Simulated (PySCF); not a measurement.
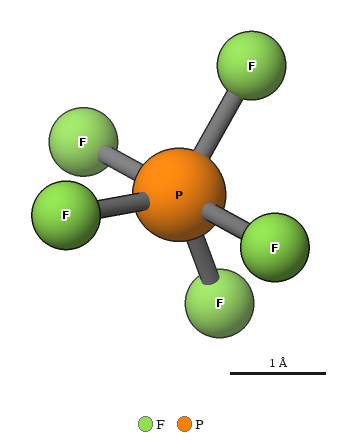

**Figure 1.** The structure as given in the input (ball-and-stick view, seen at a tilt). Bond lengths as drawn: F–P 1.56 to 1.59 Å.

Polarizability calculation of PF$_{5}$

PF$_{5}$, SMILES FP(F)(F)(F)F, computed with PBE0/cc-pVDZ, RKS (PySCF 2.14.0).

The geometry comes from this level: GFN2-xTB.

Input (run.py)
```python
import numpy
from pyscf import gto, dft
from pyscf.prop.polarizability import rks

system = gto.M(
    atom='''
F     -0.028740    -1.201520     0.992810
P     -0.000680     0.000150    -0.000180
F     -1.328670     0.538480    -0.615080
F      0.154780    -1.010300    -1.217270
F      1.358380     0.664300    -0.378660
F     -0.155070     1.008900     1.218380
''',
    verbose=4,
    charge=0,
    basis='cc-pvdz',
    max_memory=1860,
)

ks = dft.RKS(system, xc='pbe0')
ks.grids.level = 6
ks.conv_tol = 1e-10
ks.kernel()
if not ks.converged:
    ks = ks.newton().run(ks.mo_coeff, ks.mo_occ)

e_final = ks.e_tot
print('E(%s) = %.9f' % ('PBE0', e_final))
pol = rks.Polarizability(ks)
alpha = pol.polarizability()
print('isotropic polarizability %.4f bohr^3' % (numpy.trace(alpha) / 3))
alpha_w = pol.polarizability_with_freq(freq=0.0774)
```

Run as:
```bash
OMP_NUM_THREADS=1 python run.py
```

Output
```
PySCF version 2.14.0

[INPUT] num. atoms = 6
[INPUT] num. electrons = 60
[INPUT] charge = 0
[INPUT] spin (= nelec alpha-beta = 2S) = 0
[INPUT] symmetry False subgroup None
[INPUT] Mole.unit = angstrom
[INPUT] Symbol           X                Y                Z      unit          X                Y                Z       unit  Magmom
[INPUT]  1 F     -0.028740000000  -1.201520000000   0.992810000000 AA   -0.054310728820  -2.270543733187   1.876138993729 Bohr   0.0
[INPUT]  2 P     -0.000680000000   0.000150000000  -0.000180000000 AA   -0.001285013765   0.000283458919  -0.000340150702 Bohr   0.0
[INPUT]  3 F     -1.328670000000   0.538480000000  -0.615080000000 AA   -2.510822409926   1.017579723556  -1.162332744697 Bohr   0.0
[INPUT]  4 F      0.154780000000  -1.010300000000  -1.217270000000 AA    0.292491809560  -1.909190303648  -2.300306919649 Bohr   0.0
[INPUT]  5 F      1.358380000000   0.664300000000  -0.378660000000 AA    2.566966173087   1.255345064549  -0.715563694328 Bohr   0.0
[INPUT]  6 F     -0.155070000000   1.008900000000   1.218380000000 AA   -0.293039830136   1.906544687074   2.302404515648 Bohr   0.0

nuclear repulsion = 403.942925356112
number of shells = 30
number of NR pGTOs = 171
number of NR cGTOs = 88
basis = cc-pvdz
ecp = {}

******** <class 'pyscf.dft.rks.RKS'> ********
method = RKS
initial guess = minao
damping factor = 0
level_shift factor = 0
DIIS = <class 'pyscf.scf.diis.CDIIS'>
diis_start_cycle = 1
diis_space = 8
diis_damp = 0
SCF conv_tol = 1e-10
SCF conv_tol_grad = None
SCF max_cycles = 50
direct_scf = True
direct_scf_tol = 1e-13
XC library pyscf.dft.libxc version 7.0.0
    S. Lehtola, C. Steigemann, M. J.T. Oliveira, and M. A.L. Marques.,  SoftwareX 7, 1–5 (2018)
XC functionals = pbe0
radial grids:
    Treutler-Ahlrichs [JCP 102, 346 (1995); DOI:10.1063/1.469408] (M4) radial grids

becke partition: Becke, JCP 88, 2547 (1988); DOI:10.1063/1.454033
pruning grids: <function nwchem_prune>
grids dens level: 6
symmetrized grids: False
atomic radii adjust function: <function treutler_atomic_radii_adjust>
small_rho_cutoff = 0
Set gradient conv threshold to 1e-05
Initial guess from minao.
tot grids = 381088
init E= -841.160246200651
  HOMO = -0.491824160017116  LUMO = -0.0162932419871957  gap/eV = 12.93986
cycle= 1 E= -839.887519504113  delta_E= 1.27  |g|= 1.09  |ddm|= 2.46
  HOMO = -0.362794170312464  LUMO = -0.00951382146021373  gap/eV = 9.61325
cycle= 2 E= -839.740026130631  delta_E= 0.147  |g|= 1.47  |ddm|= 1.56
  HOMO = -0.438084809910574  LUMO = 0.0101414524045467  gap/eV = 12.19686
cycle= 3 E= -840.092906869773  delta_E= -0.353  |g|= 0.0231  |ddm|= 0.875
  HOMO = -0.432855594565628  LUMO = 0.0170871967206105  gap/eV = 12.24357
cycle= 4 E= -840.092961917703  delta_E= -5.5e-05  |g|= 0.012  |ddm|= 0.0186
  HOMO = -0.434305798231444  LUMO = 0.0160606804516092  gap/eV = 12.25510
cycle= 5 E= -840.092979470311  delta_E= -1.76e-05  |g|= 0.00574  |ddm|= 0.00952
  HOMO = -0.434257228546475  LUMO = 0.0158602053249242  gap/eV = 12.24832
cycle= 6 E= -840.092984545475  delta_E= -5.08e-06  |g|= 0.000446  |ddm|= 0.00328
  HOMO = -0.434212569875524  LUMO = 0.0159691171498171  gap/eV = 12.25007
cycle= 7 E= -840.092984585087  delta_E= -3.96e-08  |g|= 6.25e-05  |ddm|= 0.000425
  HOMO = -0.434217848124627  LUMO = 0.0159569736853884  gap/eV = 12.24988
cycle= 8 E= -840.092984585913  delta_E= -8.26e-10  |g|= 5.03e-06  |ddm|= 5.62e-05
  HOMO = -0.434217762999531  LUMO = 0.0159569973799121  gap/eV = 12.24988
cycle= 9 E= -840.092984585912  delta_E= 9.09e-13  |g|= 2.8e-06  |ddm|= 4.34e-06
  HOMO = -0.434217579305771  LUMO = 0.0159570542405438  gap/eV = 12.24988
```

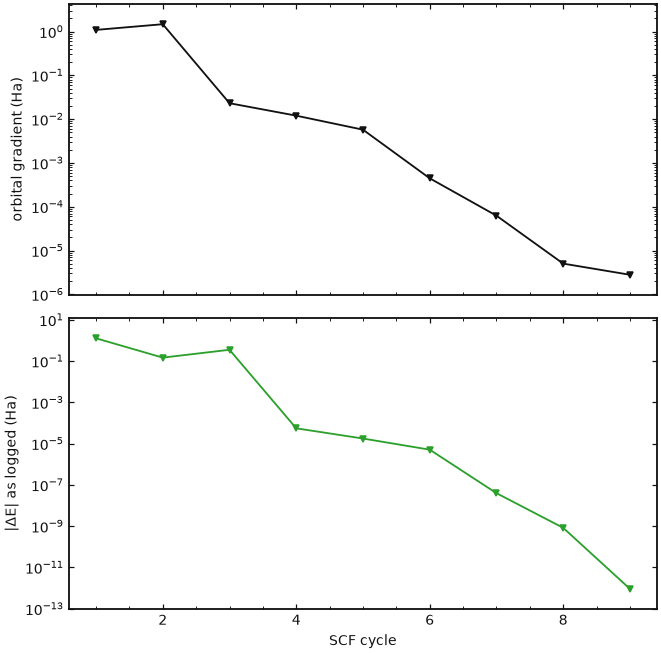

**Figure 2.** Convergence of the self-consistent field: orbital gradient and size of the energy change against the SCF cycle. The residual falls almost steadily, with no more than small rises.

```
Extra cycle  E= -840.092984585912  delta_E= 6.82e-13  |g|= 4e-06  |ddm|= 3.62e-06
converged SCF energy = -840.092984585912
E(PBE0) = -840.092984586
Isotropic polarizability 18.3572919734
Polarizability anisotropy 0.436168727618
isotropic polarizability 18.3573 bohr^3
```

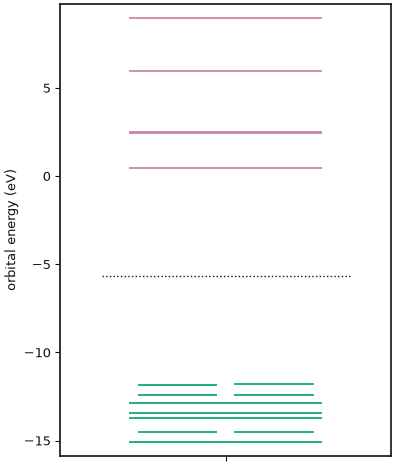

**Figure 3.** Orbital energies near the frontier; the dotted line parts filled from empty levels, and levels within 0.02 eV of each other stand side by side. Highest filled −11.82 eV, lowest empty 0.43 eV, 12.25 eV apart.

Summary

| quantity | value |
| --- | --- |
| outcome | converged |
| total energy | −840.092985 hartree |
| basis functions | 88 |
| HOMO | −11.82 eV |
| LUMO | 0.43 eV |
| dipole moment | 0.01 D |
| hardware | 1 thread of Arm Neoverse V1, 24 GiB of memory available, shared host |
| wall time | 15 min |
| peak memory | 0.58 GiB |
